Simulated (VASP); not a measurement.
# Structure of LaAs

LaAs in the cubic space group Fm3̄m, a = 6.110 Å. The picture shows the structure after relaxing cell and atoms with PBEsol in VASP.

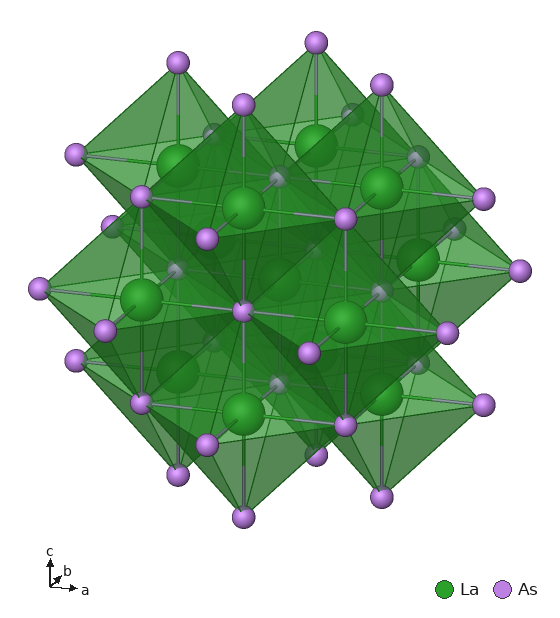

The La atoms sit inside the shaded polyhedra. Thin lines mark the conventional cell. Atoms beyond the cell are drawn where they complete the neighbours of those inside.

Around each La lie six As, at the corners of a regular octahedron, 3.06 Å away. The LaAs₆ octahedra share edges and corners with one another. Each As is bound to six La. Taken together, the bonds run through the whole crystal in three dimensions.

The conventional cell holds 4 formula units in 228.1 Å³, which makes a density of 6.23 g/cm³.

Cost of the run (VASP, cell relaxation, PBEsol, LaAs, 2 atoms, k-mesh 10×10×10, cutoff 500 eV): 35 s of wall time on 4 MPI ranks of AMD EPYC 7R43 (Zen 3), shared host.
